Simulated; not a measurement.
# BeH₂+ (doublet): PBE0, B3LYP, CAM-B3LYP over a scan of the distance Be1–H2, cc-pVQZ

Aim: run BeH₂+ (doublet) with these functionals over a scan of the distance Be1–H2, and hold them against the top wave-function level at the same points.

Program: an electronic-structure code, Gaussian basis. Level of theory: cc-pVQZ, all electrons in the functionals. These are calculated values, not measurements.

To be run: PBE0, B3LYP, CAM-B3LYP, at 1.130 Å; 1.275 Å; 1.411 Å; 1.562 Å; 1.726 Å; 1.907 Å; 2.243 Å; 2.672 Å; 3.113 Å; 3.740 Å; 4.701 Å.

42 further runs of the same task are left out: 39 that didn't finish, 3 set aside as unsound or not needed. Runs told in other sessions of the task aren't counted.

### Step 1. What is computed

The geometry derives from a PBE0/def2-TZVP stationary point (not a proven minimum). One bond is set to the value named and the two fragments are kept rigid.

3 atoms, charge 1, spin multiplicity 2.

Atoms are counted from 1 here; the program's logs count them from 0.

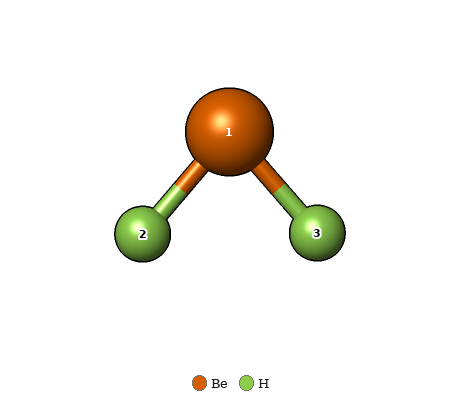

The geometry (beryllium orange, hydrogen green); atoms are numbered from 1 in the order of the file.

As a file:

```xyz
3

Be    0.0000   -0.1957    0.0000
H     0.0000    0.8750   -0.9195
H     0.0000    0.8750    0.9194
```

No dispersion term is added. B3LYP takes the VWN-RPA correlation.

The geometry shown and the zero of energy belong to the point 1.411 Å. The yardstick, UCCSD(T), and other wave-function levels (R restricted, U unrestricted, valence and pair active spaces) come from earlier runs.

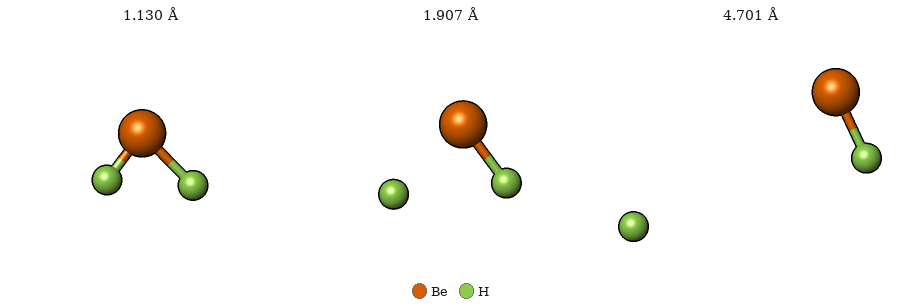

Three points of the scan; sticks are drawn by distance.

### Step 2. PBE0, 1.130 Å

Input file in.yaml:

```yaml
crystal:
  periodic: [false, false, false]
  atoms:
    - {symbol: Be, position_ang: [0.000000, -0.176213, -0.016749]}
    - {symbol: H, position_ang: [0.000000, 0.681060, -0.752944]}
    - {symbol: H, position_ang: [0.000000, 0.894490, 0.902696]}
basis:
  gaussian: {orbitals: cc-pVQZ}
total_charge: 1
magnetization: {spin_polarized: true, initial_magnetization: 1}
hamiltonian: {xc: {name: PBE0}}
output: {forces: true, orbitals: {seedname: orbitals}}
```

Started as:

```bash
> dft run in.yaml --threads 1 --pin off --events-out ev --progress --plain --max-ram 2393MiB
```

The log of the run, cut to the lines that bear on the results:

```text
Functional definition: PBE0
  name "PBE0"
  cite "Adamo & Barone, J. Chem. Phys. 110, 6158 (1999) doi:10.1063/1.478522"
  cite "Perdew, Burke & Ernzerhof, Phys. Rev. Lett. 77, 3865 (1996) doi:10.1103/PhysRevLett.77.3865"
  parent pbe
[...]
315 factors; their error is unknown
[...]
mean field -420.01654502 eV, -15.4353233321 hartree, gradient 5.1e-5 eV, S^2 0.755406; 0 other end points of the search recorded, 0 dependent functions left out
[...]
reference -420.01656551 eV, -15.4353240849 hartree; 3, 2 occupied and 112, 113 virtual orbitals, 315 factors
Total energy: -420.01656551 eV, -15.4353240849 hartree
Atom 0 at     0.000000    -0.176213    -0.016749 Å, force     0.000000    -4.364633     3.345281 eV/Å
Atom 1 at     0.000000     0.681060    -0.752944 Å, force     0.000000     4.150338    -3.389271 eV/Å
Atom 2 at     0.000000     0.894490     0.902696 Å, force    -0.000000     0.214295     0.043990 eV/Å
Dipole moment:    -0.000000    -0.549720     0.113068 e Å
```

It took 1.3 s on 1 thread of Arm Neoverse V1, shared host.

From the report: ⟨S²⟩ of the determinant 0.755 (pure doublet: 0.75).

### Step 3. PBE0, 1.275 Å

Input file in.yaml:

```yaml
crystal:
  periodic: [false, false, false]
  atoms:
    - {symbol: Be, position_ang: [0.000000, -0.186267, -0.008114]}
    - {symbol: H, position_ang: [0.000000, 0.781010, -0.838777]}
    - {symbol: H, position_ang: [0.000000, 0.884436, 0.911331]}
basis:
  gaussian: {orbitals: cc-pVQZ}
total_charge: 1
magnetization: {spin_polarized: true, initial_magnetization: 1}
hamiltonian: {xc: {name: PBE0}}
output: {forces: true, orbitals: {seedname: orbitals}}
```

Same command.

The log of the run, cut to the lines that bear on the results:

```text
Functional definition: PBE0
  name "PBE0"
  cite "Adamo & Barone, J. Chem. Phys. 110, 6158 (1999) doi:10.1063/1.478522"
  cite "Perdew, Burke & Ernzerhof, Phys. Rev. Lett. 77, 3865 (1996) doi:10.1103/PhysRevLett.77.3865"
  parent pbe
[...]
315 factors; their error is unknown
[...]
mean field -420.49900683 eV, -15.4530534765 hartree, gradient 3.0e-5 eV, S^2 0.755786; 0 other end points of the search recorded, 0 dependent functions left out
[...]
reference -420.49902806 eV, -15.4530542566 hartree; 3, 2 occupied and 112, 113 virtual orbitals, 315 factors
Total energy: -420.49902806 eV, -15.4530542566 hartree
Atom 0 at     0.000000    -0.186267    -0.008114 Å, force     0.000000    -1.410148     1.057505 eV/Å
Atom 1 at     0.000000     0.781010    -0.838777 Å, force    -0.000000     1.325955    -1.046749 eV/Å
Atom 2 at     0.000000     0.884436     0.911331 Å, force     0.000000     0.084194    -0.010756 eV/Å
Dipole moment:    -0.000000    -0.558442     0.061299 e Å
```

Wall time 1.3 s (1 thread of Arm Neoverse V1, shared host).

From the report: ⟨S²⟩ of the determinant 0.756 (pure doublet: 0.75).

### Step 4. PBE0, 1.411 Å

Input file in.yaml:

```yaml
crystal:
  periodic: [false, false, false]
  atoms:
    - {symbol: Be, position_ang: [0.000000, -0.195718, 0.000002]}
    - {symbol: H, position_ang: [0.000000, 0.874967, -0.919464]}
    - {symbol: H, position_ang: [0.000000, 0.874985, 0.919447]}
basis:
  gaussian: {orbitals: cc-pVQZ}
total_charge: 1
magnetization: {spin_polarized: true, initial_magnetization: 1}
hamiltonian: {xc: {name: PBE0}}
output: {forces: true, orbitals: {seedname: orbitals}}
```

Same command.

The log of the run, cut to the lines that bear on the results:

```text
Functional definition: PBE0
  name "PBE0"
  cite "Adamo & Barone, J. Chem. Phys. 110, 6158 (1999) doi:10.1063/1.478522"
  cite "Perdew, Burke & Ernzerhof, Phys. Rev. Lett. 77, 3865 (1996) doi:10.1103/PhysRevLett.77.3865"
  parent pbe
[...]
315 factors; their error is unknown
[...]
mean field -420.59311289 eV, -15.4565118106 hartree, gradient 1.6e-5 eV, S^2 0.756683; 0 other end points of the search recorded, 0 dependent functions left out
[...]
reference -420.59313507 eV, -15.4565126254 hartree; 3, 2 occupied and 112, 113 virtual orbitals, 315 factors
Total energy: -420.59313507 eV, -15.4565126254 hartree
Atom 0 at     0.000000    -0.195718     0.000002 Å, force     0.000000     0.156657    -0.000002 eV/Å
Atom 1 at     0.000000     0.874967    -0.919464 Å, force    -0.000000    -0.078328     0.073480 eV/Å
Atom 2 at     0.000000     0.874985     0.919447 Å, force     0.000000    -0.078329    -0.073479 eV/Å
Dipole moment:     0.000000    -0.563814     0.000006 e Å
```

Wall time 1.2 s (1 thread of Arm Neoverse V1, shared host).

From the report: ⟨S²⟩ of the determinant 0.757 (pure doublet: 0.75).

Orbitals, density, ELF and potential are computed afterwards from the orbital file.

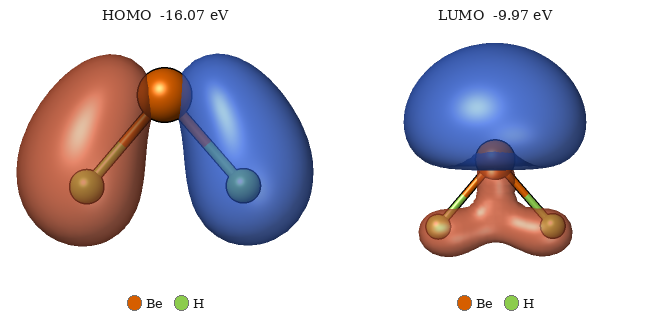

PBE0/cc-pVQZ orbitals (alpha spin) near the gap, drawn at the value that encloses 70 % of each; the two colours are the two signs.

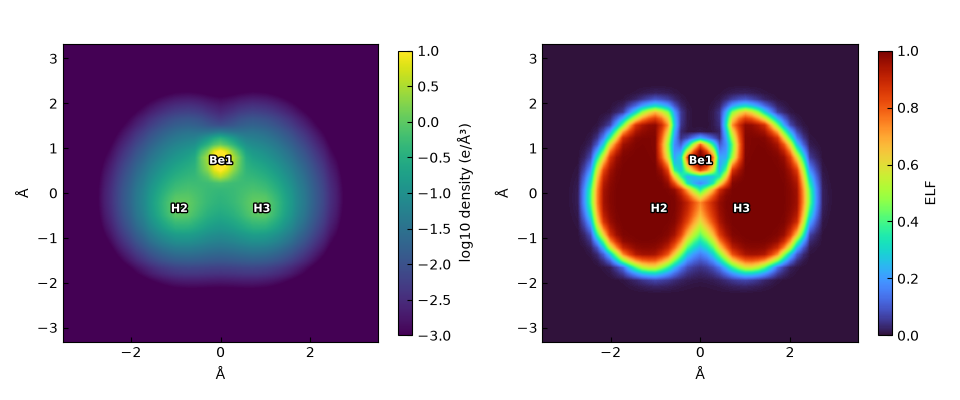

Density (left) and ELF (right) in a plane through or near 3 of the atoms.

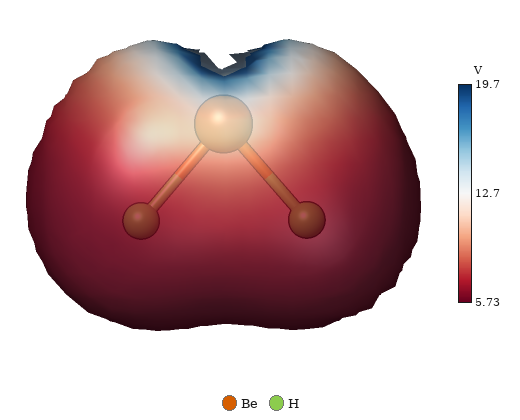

The potential that a unit positive charge feels on the 0.002 e/bohr³ surface, from 5.73 to 19.66 V.

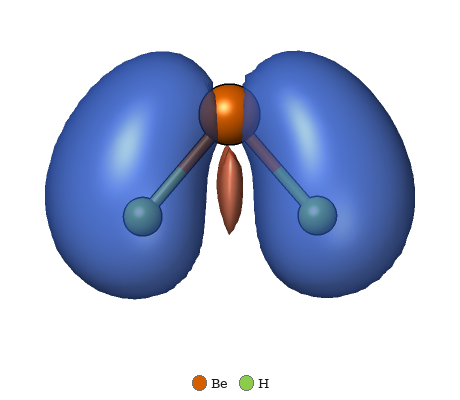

Spin density at ±0.02 e/Å³ (alpha excess blue, beta excess red).

### Step 5. PBE0, 1.562 Å

Input file in.yaml:

```yaml
crystal:
  periodic: [false, false, false]
  atoms:
    - {symbol: Be, position_ang: [0.000000, -0.206167, 0.008975]}
    - {symbol: H, position_ang: [0.000000, 0.978842, -1.008668]}
    - {symbol: H, position_ang: [0.000000, 0.864536, 0.928420]}
basis:
  gaussian: {orbitals: cc-pVQZ}
total_charge: 1
magnetization: {spin_polarized: true, initial_magnetization: 1}
hamiltonian: {xc: {name: PBE0}}
output: {orbitals: {seedname: orbitals}}
```

Launched as before.

The log of the run, cut to the lines that bear on the results:

```text
Functional definition: PBE0
  name "PBE0"
  cite "Adamo & Barone, J. Chem. Phys. 110, 6158 (1999) doi:10.1063/1.478522"
  cite "Perdew, Burke & Ernzerhof, Phys. Rev. Lett. 77, 3865 (1996) doi:10.1103/PhysRevLett.77.3865"
  parent pbe
[...]
315 factors; their error is unknown
[...]
mean field -420.49848373 eV, -15.4530342528 hartree, gradient 3.4e-5 eV, S^2 0.758688; 0 other end points of the search recorded, 0 dependent functions left out
reference -420.49850704 eV, -15.4530351097 hartree; 3, 2 occupied and 112, 113 virtual orbitals, 315 factors
Total energy: -420.49850704 eV, -15.4530351097 hartree
```

It took 1 s on 1 thread of Arm Neoverse V1, shared host.

From the report: ⟨S²⟩ of the determinant 0.759 (pure doublet: 0.75).

From 1.411 Å: +0.095 eV.

### Step 6. PBE0, 1.726 Å

Input file in.yaml:

```yaml
crystal:
  periodic: [false, false, false]
  atoms:
    - {symbol: Be, position_ang: [0.000000, -0.217539, 0.018741]}
    - {symbol: H, position_ang: [0.000000, 1.091889, -1.105749]}
    - {symbol: H, position_ang: [0.000000, 0.853164, 0.938186]}
basis:
  gaussian: {orbitals: cc-pVQZ}
total_charge: 1
magnetization: {spin_polarized: true, initial_magnetization: 1}
hamiltonian: {xc: {name: PBE0}}
output: {forces: true, orbitals: {seedname: orbitals}}
```

Same command.

The log of the run, cut to the lines that bear on the results:

```text
Functional definition: PBE0
  name "PBE0"
  cite "Adamo & Barone, J. Chem. Phys. 110, 6158 (1999) doi:10.1063/1.478522"
  cite "Perdew, Burke & Ernzerhof, Phys. Rev. Lett. 77, 3865 (1996) doi:10.1103/PhysRevLett.77.3865"
  parent pbe
[...]
315 factors; their error is unknown
[...]
mean field -420.30806861 eV, -15.4460366265 hartree, gradient 1.5e-5 eV, S^2 0.761730; 0 other end points of the search recorded, 0 dependent functions left out
[...]
reference -420.30809323 eV, -15.4460375311 hartree; 3, 2 occupied and 112, 113 virtual orbitals, 315 factors
Total energy: -420.30809323 eV, -15.4460375311 hartree
Atom 0 at     0.000000    -0.217539     0.018741 Å, force    -0.000000     1.573248    -0.443787 eV/Å
Atom 1 at     0.000000     1.091889    -1.105749 Å, force    -0.000000    -1.020894     0.691005 eV/Å
Atom 2 at     0.000000     0.853164     0.938186 Å, force     0.000000    -0.552355    -0.247219 eV/Å
Dipole moment:    -0.000000    -0.568414    -0.170662 e Å
```

It took 1.3 s on 1 thread of Arm Neoverse V1, shared host.

From the report: ⟨S²⟩ of the determinant 0.762 (pure doublet: 0.75).

From 1.411 Å: +0.285 eV.

### Step 7. PBE0, 1.907 Å

Input file in.yaml:

```yaml
crystal:
  periodic: [false, false, false]
  atoms:
    - {symbol: Be, position_ang: [0.000000, -0.230089, 0.029518]}
    - {symbol: H, position_ang: [0.000000, 1.216654, -1.212893]}
    - {symbol: H, position_ang: [0.000000, 0.840614, 0.948963]}
basis:
  gaussian: {orbitals: cc-pVQZ}
total_charge: 1
magnetization: {spin_polarized: true, initial_magnetization: 1}
hamiltonian: {xc: {name: PBE0}}
output: {orbitals: {seedname: orbitals}}
```

Same command.

The log of the run, cut to the lines that bear on the results:

```text
Functional definition: PBE0
  name "PBE0"
  cite "Adamo & Barone, J. Chem. Phys. 110, 6158 (1999) doi:10.1063/1.478522"
  cite "Perdew, Burke & Ernzerhof, Phys. Rev. Lett. 77, 3865 (1996) doi:10.1103/PhysRevLett.77.3865"
  parent pbe
[...]
315 factors; their error is unknown
[...]
mean field -420.10007965 eV, -15.4383931732 hartree, gradient 2.5e-5 eV, S^2 0.763444; 0 other end points of the search recorded, 0 dependent functions left out
reference -420.10010563 eV, -15.4383941276 hartree; 3, 2 occupied and 112, 113 virtual orbitals, 315 factors
Total energy: -420.10010563 eV, -15.4383941276 hartree
```

It took 1.1 s on 1 thread of Arm Neoverse V1, shared host.

From the report: ⟨S²⟩ of the determinant 0.763 (pure doublet: 0.75).

From 1.411 Å: +0.493 eV.

### Step 8. PBE0, 2.243 Å

Input file in.yaml:

```yaml
crystal:
  periodic: [false, false, false]
  atoms:
    - {symbol: Be, position_ang: [0.000000, -0.253387, 0.049526]}
    - {symbol: H, position_ang: [0.000000, 1.448262, -1.411789]}
    - {symbol: H, position_ang: [0.000000, 0.817316, 0.968971]}
basis:
  gaussian: {orbitals: cc-pVQZ}
total_charge: 1
magnetization: {spin_polarized: true, initial_magnetization: 1}
hamiltonian: {xc: {name: PBE0}}
output: {orbitals: {seedname: orbitals}}
```

The command is unchanged.

The log of the run, cut to the lines that bear on the results:

```text
Functional definition: PBE0
  name "PBE0"
  cite "Adamo & Barone, J. Chem. Phys. 110, 6158 (1999) doi:10.1063/1.478522"
  cite "Perdew, Burke & Ernzerhof, Phys. Rev. Lett. 77, 3865 (1996) doi:10.1103/PhysRevLett.77.3865"
  parent pbe
[...]
315 factors; their error is unknown
[...]
mean field -419.84293229 eV, -15.4289431818 hartree, gradient 3.1e-5 eV, S^2 0.757639; 0 other end points of the search recorded, 0 dependent functions left out
reference -419.84296058 eV, -15.4289442216 hartree; 3, 2 occupied and 112, 113 virtual orbitals, 315 factors
Total energy: -419.84296058 eV, -15.4289442216 hartree
```

Run time: 1.1 s. Hardware: 1 thread of Arm Neoverse V1, shared host.

From the report: ⟨S²⟩ of the determinant 0.758 (pure doublet: 0.75).

From 1.411 Å: +0.750 eV.

### Step 9. PBE0, 2.672 Å

Input file in.yaml:

```yaml
crystal:
  periodic: [false, false, false]
  atoms:
    - {symbol: Be, position_ang: [0.000000, -0.283133, 0.075071]}
    - {symbol: H, position_ang: [0.000000, 1.743976, -1.665738]}
    - {symbol: H, position_ang: [0.000000, 0.787570, 0.994516]}
basis:
  gaussian: {orbitals: cc-pVQZ}
total_charge: 1
magnetization: {spin_polarized: true, initial_magnetization: 1}
hamiltonian: {xc: {name: PBE0}}
output: {forces: true, orbitals: {seedname: orbitals}}
```

The command is unchanged.

The log of the run, cut to the lines that bear on the results:

```text
Functional definition: PBE0
  name "PBE0"
  cite "Adamo & Barone, J. Chem. Phys. 110, 6158 (1999) doi:10.1063/1.478522"
  cite "Perdew, Burke & Ernzerhof, Phys. Rev. Lett. 77, 3865 (1996) doi:10.1103/PhysRevLett.77.3865"
  parent pbe
[...]
315 factors; their error is unknown
[...]
mean field -419.67720745 eV, -15.4228529063 hartree, gradient 5.7e-5 eV, S^2 0.751472; 0 other end points of the search recorded, 0 dependent functions left out
[...]
reference -419.67723660 eV, -15.4228539776 hartree; 3, 2 occupied and 112, 113 virtual orbitals, 315 factors
Total energy: -419.67723660 eV, -15.4228539776 hartree
Atom 0 at     0.000000    -0.283133     0.075071 Å, force    -0.000000     1.339556     0.549926 eV/Å
Atom 1 at     0.000000     1.743976    -1.665738 Å, force    -0.000000    -0.278862     0.103517 eV/Å
Atom 2 at     0.000000     0.787570     0.994516 Å, force     0.000000    -1.060694    -0.653443 eV/Å
Dipole moment:    -0.000000    -0.683717    -0.279338 e Å
```

Run time: 1.2 s. Hardware: 1 thread of Arm Neoverse V1, shared host.

From the report: ⟨S²⟩ of the determinant 0.751 (pure doublet: 0.75).

From 1.411 Å: +0.916 eV.

### Step 10. PBE0, 3.113 Å

Input file in.yaml:

```yaml
crystal:
  periodic: [false, false, false]
  atoms:
    - {symbol: Be, position_ang: [0.000000, -0.313711, 0.101330]}
    - {symbol: H, position_ang: [0.000000, 2.047961, -1.926790]}
    - {symbol: H, position_ang: [0.000000, 0.756992, 1.020775]}
basis:
  gaussian: {orbitals: cc-pVQZ}
total_charge: 1
magnetization: {spin_polarized: true, initial_magnetization: 1}
hamiltonian: {xc: {name: PBE0}}
output: {forces: true, orbitals: {seedname: orbitals}}
```

Launched as before.

The log of the run, cut to the lines that bear on the results:

```text
Functional definition: PBE0
  name "PBE0"
  cite "Adamo & Barone, J. Chem. Phys. 110, 6158 (1999) doi:10.1063/1.478522"
  cite "Perdew, Burke & Ernzerhof, Phys. Rev. Lett. 77, 3865 (1996) doi:10.1103/PhysRevLett.77.3865"
  parent pbe
[...]
315 factors; their error is unknown
[...]
mean field -419.58346227 eV, -15.4194078345 hartree, gradient 4.7e-5 eV, S^2 0.750163; 0 other end points of the search recorded, 0 dependent functions left out
[...]
reference -419.58349332 eV, -15.4194089757 hartree; 3, 2 occupied and 112, 113 virtual orbitals, 315 factors
Total energy: -419.58349332 eV, -15.4194089757 hartree
Atom 0 at     0.000000    -0.313711     0.101330 Å, force    -0.000000     1.157471     0.666268 eV/Å
Atom 1 at     0.000000     2.047961    -1.926790 Å, force     0.000000    -0.148633     0.067583 eV/Å
Atom 2 at     0.000000     0.756992     1.020775 Å, force     0.000000    -1.008838    -0.733851 eV/Å
Dipole moment:    -0.000000    -0.784613    -0.198930 e Å
```

It took 1.2 s on 1 thread of Arm Neoverse V1, shared host.

From the report: ⟨S²⟩ of the determinant 0.750 (pure doublet: 0.75).

From 1.411 Å: +1.010 eV.

The fields below are evaluated on a grid from the run's orbitals.

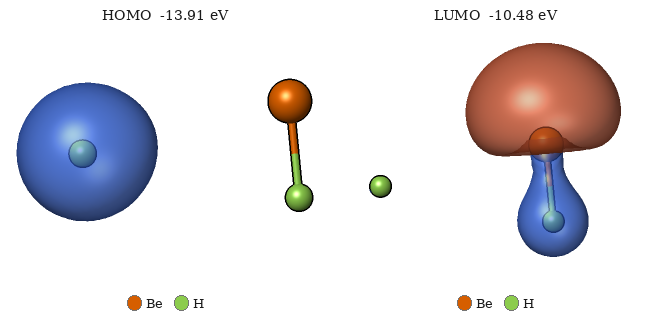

Frontier orbitals at PBE0/cc-pVQZ (alpha spin); each surface holds 70 % of the orbital's density, blue and red mark the sign.

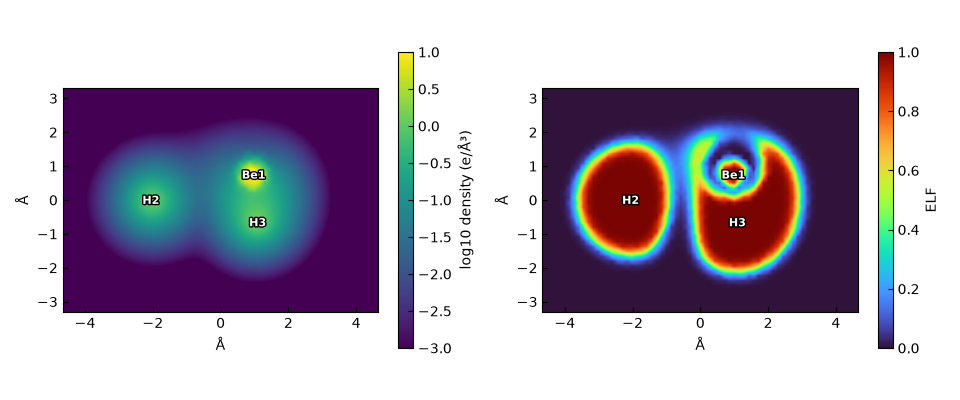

Density (left) and ELF (right) in a plane through or near 3 of the atoms.

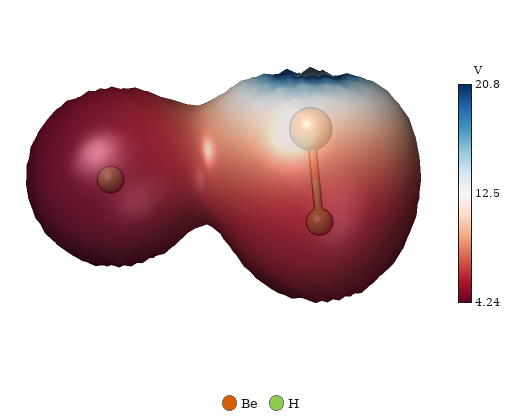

The potential that a unit positive charge feels on the 0.002 e/bohr³ surface, from 4.24 to 20.83 V.

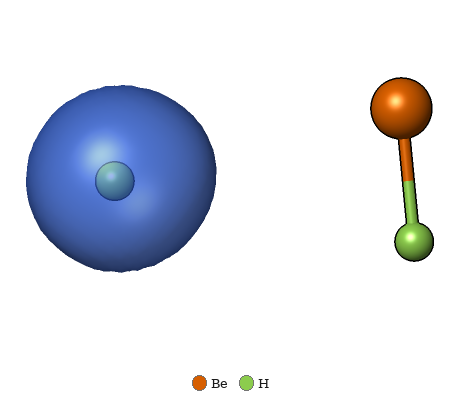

Spin density at ±0.05 e/Å³ (alpha excess blue, beta excess red).

### Step 11. PBE0, 3.740 Å

Input file in.yaml:

```yaml
crystal:
  periodic: [false, false, false]
  atoms:
    - {symbol: Be, position_ang: [0.000000, -0.357187, 0.138666]}
    - {symbol: H, position_ang: [0.000000, 2.480158, -2.297945]}
    - {symbol: H, position_ang: [0.000000, 0.713516, 1.058111]}
basis:
  gaussian: {orbitals: cc-pVQZ}
total_charge: 1
magnetization: {spin_polarized: true, initial_magnetization: 1}
hamiltonian: {xc: {name: PBE0}}
output: {forces: true, orbitals: {seedname: orbitals}}
```

Launched as before.

The log of the run, cut to the lines that bear on the results:

```text
Functional definition: PBE0
  name "PBE0"
  cite "Adamo & Barone, J. Chem. Phys. 110, 6158 (1999) doi:10.1063/1.478522"
  cite "Perdew, Burke & Ernzerhof, Phys. Rev. Lett. 77, 3865 (1996) doi:10.1103/PhysRevLett.77.3865"
  parent pbe
[...]
315 factors; their error is unknown
[...]
mean field -419.51855494 eV, -15.4170225340 hartree, gradient 8.6e-5 eV, S^2 0.750006; 0 other end points of the search recorded, 0 dependent functions left out
[...]
reference -419.51858951 eV, -15.4170238047 hartree; 3, 2 occupied and 112, 113 virtual orbitals, 315 factors
Total energy: -419.51858951 eV, -15.4170238047 hartree
Atom 0 at     0.000000    -0.357187     0.138666 Å, force    -0.000000     1.019536     0.754629 eV/Å
Atom 1 at     0.000000     2.480158    -2.297945 Å, force    -0.000000    -0.055174     0.031554 eV/Å
Atom 2 at     0.000000     0.713516     1.058111 Å, force     0.000000    -0.964361    -0.786183 eV/Å
Dipole moment:     0.000000    -0.918483    -0.089838 e Å
```

Run time: 1.1 s. Hardware: 1 thread of Arm Neoverse V1, shared host.

From the report: ⟨S²⟩ of the determinant 0.750 (pure doublet: 0.75).

From 1.411 Å: +1.075 eV.

### Step 12. PBE0, 4.701 Å

Input file in.yaml:

```yaml
crystal:
  periodic: [false, false, false]
  atoms:
    - {symbol: Be, position_ang: [0.000000, -0.423821, 0.195889]}
    - {symbol: H, position_ang: [0.000000, 3.142585, -2.866813]}
    - {symbol: H, position_ang: [0.000000, 0.646882, 1.115334]}
basis:
  gaussian: {orbitals: cc-pVQZ}
total_charge: 1
magnetization: {spin_polarized: true, initial_magnetization: 1}
hamiltonian: {xc: {name: PBE0}}
output: {forces: true, orbitals: {seedname: orbitals}}
```

The command is unchanged.

The log of the run, cut to the lines that bear on the results:

```text
Functional definition: PBE0
  name "PBE0"
  cite "Adamo & Barone, J. Chem. Phys. 110, 6158 (1999) doi:10.1063/1.478522"
  cite "Perdew, Burke & Ernzerhof, Phys. Rev. Lett. 77, 3865 (1996) doi:10.1103/PhysRevLett.77.3865"
  parent pbe
[...]
315 factors; their error is unknown
[...]
mean field -419.48731878 eV, -15.4158746264 hartree, gradient 1.2e-5 eV, S^2 0.750001; 2 other end points of the search recorded, 0 dependent functions left out
[...]
reference -419.48735579 eV, -15.4158759864 hartree; 3, 2 occupied and 112, 113 virtual orbitals, 315 factors
Total energy: -419.48735579 eV, -15.4158759864 hartree
Atom 0 at     0.000000    -0.423821     0.195889 Å, force    -0.000000     0.958089     0.796758 eV/Å
Atom 1 at     0.000000     3.142585    -2.866813 Å, force    -0.000000    -0.012280     0.008448 eV/Å
Atom 2 at     0.000000     0.646882     1.115334 Å, force     0.000000    -0.945809    -0.805207 eV/Å
Dipole moment:    -0.000000    -1.080770     0.044783 e Å
```

Run time: 1.3 s. Hardware: 1 thread of Arm Neoverse V1, shared host.

From the report: ⟨S²⟩ of the determinant 0.750 (pure doublet: 0.75).

From 1.411 Å: +1.106 eV.

[end of part 1 of 3]
